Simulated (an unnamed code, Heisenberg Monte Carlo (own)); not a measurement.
# BaMn2Sb2: checking a spin model with pencil and paper

Given the computed couplings of BaMn2Sb2, work out by hand what they imply, and check the program's own numbers.

Calculated with the unnamed code; PBE; plane-wave spin-polarised DFT, collinear, default PAW files, exchange couplings from one run's states.

The experiments to compare with:

“Antiferromagnetism in semiconducting SrMn2Sb2 and BaMn2Sb2 single crystals” (2017, arxiv:1710.05976) reports for BaMn2Sb2, tetragonal ThCr2Si2-type, by derivative of magnetic susceptibility (Sn-flux crystal, 3 T): ordering temperature (Neel temperature) 450 ± 5 K [from the peak in the susceptibility derivative; linear extrapolation of chi_c suggests …].

In doubt: couplings from runs with rigid moments are approximate, which bears on exchange couplings and what follows from them; warnings of the run leave room for a lower electronic state (unnamed code), so energies may not be the lowest and differences between runs may mislead.

### 1. Set-up

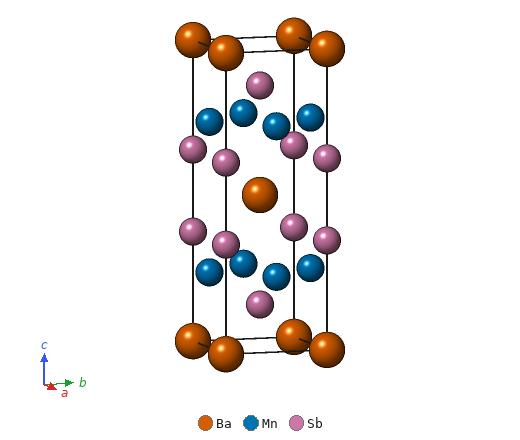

The starting structure, seen slightly off an axis (barium orange, manganese blue, antimony pink). This picture shows the conventional cell, with its axes. Some periodic images of atoms are drawn too.

### 2. What the run gave

input.yaml

```yaml
crystal:
  lattice:
    - [-2.265153, 2.265153, 6.471912]
    - [2.265153, -2.265153, 6.471912]
    - [2.265153, 2.265153, -6.471912]
  atoms:
    - { symbol: Ba, position: [0.0, 0.0, 0.0] }
    - { symbol: Mn, position: [0.75, 0.25, 0.5], spin: 3.7 }
    - { symbol: Mn, position: [0.25, 0.75, 0.5], spin: -3.7 }
    - { symbol: Sb, position: [0.636233, 0.636233, 0.0] }
    - { symbol: Sb, position: [0.363767, 0.363767, 0.0] }
magnetization:
  spin_polarized: true
kpoints:
  mp_grid: { grid: [10, 10, 10] }
  band_path:
    path:
      - [0.0, 0.0, 0.0]
      - [0.0, 0.0, 0.5]
      - [0.25, 0.25, 0.25]
      - [0.0, 0.5, 0.0]
      - [0.0, 0.0, 0.0]
      - [0.5, 0.5, -0.5]
      - [0.280624562, 0.719375438, -0.280624562]
    npoints: 11
hamiltonian:
  xc: pbe
scf:
  occupations: { method: fermi_dirac, width: 0.1 }
  lower_state_search: "off"
output:
  write_bands: true
  eigenstates:
    nscf_kmesh: { grid: [14, 14, 14] }
    top_band: c52
    exchange_couplings: { magnetic: [{ species: Mn }] }
checkpoint:
  read: ground.run
```

On the command line:

```bash
dft run input.yaml --threads 4 --pin off --max-ram 8192MiB --backend cpu --events-out ev --progress --plain --runs-dir out
```

Numbers of over 12 decimals in the logs are rounded to 6 here.

The log of the run:

```text
[...]
k-point 0 ↑: bands = [... 31 lower, 8.5392, 10.2352, 10.2352, 10.5831, 11.0347, 11.1911, 11.7652, 12.7802, ... 8 higher]
  k-point 1 ↑: bands = [... 31 lower, 8.5645, 9.8666, 9.8851, 10.6534, 11.2656, 11.2724, 11.7883, 12.3252, ... 8 higher]
  k-point 2 ↑: bands = [... 31 lower, 8.5292, 9.3673, 9.4264, 10.7174, 11.2285, 11.4692, 11.8376, 11.9884, ... 8 higher]
  k-point 101 ↓: bands = [... 31 lower, 9.0894, 9.5313, 10.3480, 10.3480, 10.8736, 10.9117, 11.7734, 12.3088, ... 8 higher]
[key lines of the parts left out:]
SCF converged after 3 iterations
Magnetization: -0.0000 μB (35.0000 up, 35.0000 down)
Free energy (F): -26718.194357 eV
Fermi energy:    10.780308 eV
```

It took 6.5 min on 4 threads of Arm Neoverse V1, shared host; peak memory 3 GiB.

No rotation is typed; constrained moments failed or did not fit here, and the run fell back to rigid ones.

This run about the antiferromagnetic state, at rigid moments, gave the couplings below. The convention is E = −Σ J_ij e_i·e_j over ordered pairs of unit vectors, so every pair counts twice and J > 0 favours parallel moments. The Mn atoms that carry the moments see the same couplings, so one of them stands for all; s is +1 for neighbours whose moment is parallel in this state and −1 for opposed ones.

```csv
distance (Å),neighbours z,s,J (meV)
3.20,4,-1,-36.1
4.53,4,+1,-10.4
6.41,4,+1,-0.768
6.47,2,-1,0.0821
7.16,8,-1,0.558
7.22,8,+1,0.78
7.90,4,-1,0.254
7.90,4,-1,-1.92
```

Shells beyond 7.90 Å are left out: from this cut on the running sum stays, over the next shells, within 2.5 % of the sum out to 11.6 Å, so closeness to the program's value is partly built in; the exercise shows the formula.

### 3. Mean-field temperature

In mean field each spin sees h = 2 J₀ m along its own direction, with J₀ = Σ z s J (the 2 comes from counting each pair twice). For classical unit spins m = coth x − 1/x with x = h/k_BT, which is x/3 for small x, so order sets in at k_BT = 2 J₀/3.

| distance (Å) | z × s × J | term (meV) | running J₀ (meV) | 2 J₀/3k_B (K) |
| --- | --- | --- | --- | --- |
| 3.20 | 4 × (-1) × (-36.1) | 144 | 144 | 1117 |
| 4.53 | 4 × (+1) × (-10.4) | -41.6 | 103 | 795 |
| 6.41 | 4 × (+1) × (-0.768) | -3.07 | 99.7 | 772 |
| 6.47 | 2 × (-1) × (0.0821) | -0.164 | 99.6 | 770 |
| 7.16 | 8 × (-1) × (0.558) | -4.46 | 95.1 | 736 |
| 7.22 | 8 × (+1) × (0.78) | 6.24 | 101 | 784 |
| 7.90 | 4 × (-1) × (0.254) | -1.02 | 100 | 776 |
| 7.90 | 4 × (-1) × (-1.92) | 7.68 | 108 | 836 |

With k_B = 0.08617 meV/K: T = 2 × 108.0 / (3 × 0.08617) = 836 K. The program, summing all shells, gives 836 K.

### 4. Energies of other orders

The energy of a collinear order is −Σ z s J a spin, with the signs s of that order. Summed by program over every pair out to 11.6 Å, against the free energies of self-consistent runs at a smearing of 0.1 eV (meV a magnetic atom, above «antiferro +−»; q in fractions of the reciprocal vectors of the smallest cell):

| typed order | from the couplings | self-consistent | largest moment (μB) |
| --- | --- | --- | --- |
| antiferro q=(1/2,1/2,1/2) +−−+ | 23.7 | 20.4 | 3.64 |
| antiferro q=(0,0,1/2) +−−+ | 76.9 | 88.3 | 3.65 |
| antiferro q=(0,1/2,0) +−+− | 113 | 118 | 3.64 |
| ferro ++ | 289 | 214 | 3.58 |
| antiferro q=(1/2,1/2,1/2) +−+− | 296 | 237 | 3.59 |

### 5. Outcome

```
J₀ from the table                     : 108 meV
mean-field temperature by hand        : 836 K
mean-field temperature of the program : 836 K
```

**Reading.** The table gives J₀ = 108 meV and a mean-field temperature of 836 K, 0.092 % from the program's value. Summed by distance, the neighbours at 3.20 Å support the order most, with 144 meV. The negative terms, 5 of 8, work against the order and lower J₀ by 50.3 meV together. The couplings miss the energies of the other orders by up to 35 %; leaving out the last 1 Å of pairs moves the sums by up to 1.72 meV. Fluctuations lower the estimate: 360 K by Tyablikov, 428 K by Monte Carlo (own code), smoothed heat-capacity peak and 471 K by its susceptibility peak, against 836 K in mean field.

What this leaves open: The temperatures are classical; quantum spins would order higher, so which level comes nearest to experiment can rest on a cancellation. On simple test lattices, Monte Carlo cells of this size put the heat-capacity peak about 5 % under the transition. This exercise is set only for crystals whose listed pairs give the program's mean-field value within 4 %, so that agreement is no test of the method. Temperatures are for classical spins of fixed length. Couplings at rigid moments can miss size and sign. The cell is a computed entry of a database, at its computed volume; whether it is the phase that this substance takes at low temperature was not checked, so the results belong to this structure alone. The program's own search for lower states was off in the run that this rests on.

Computed beside measured:

| quantity | measured | mean field, by hand | Tyablikov | Monte Carlo (own code), smoothed heat-capacity peak | its susceptibility peak |
| --- | --- | --- | --- | --- | --- |
| ordering temperature (K) | 450 | 836 (+85.7 %) | 360 (-19.9 %) | 428 (-4.9 %) | 471 (+4.7 %) |

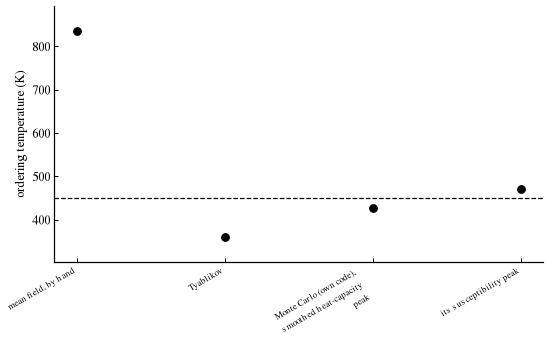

The ordering temperature by level; the dashed line is the measured value.

Measured values from arxiv:1710.05976 (2017).

Verdict: For the ordering temperature, of the levels listed nearest comes its susceptibility peak (+4.7 %) and farthest mean field, by hand (+85.7 %). No cell relaxation is part of this session.

[Logs and program files are shortened in this print: banners, set-up blocks, solver, clock and traceback lines can be left out without a mark of their own.]

[Logs are printed without paths, hosts, clocks, repeated set-up lines and the standing remarks that a program may print on its own settings, such as how far it seeks lower states.]

[Hosts, paths, dates, database ids (printed as entryN), source tags and the programs' standing remarks are cut or masked in the printed files.]

[Where a cell is said to come from a database of computed structures, the database is the Materials Project.]
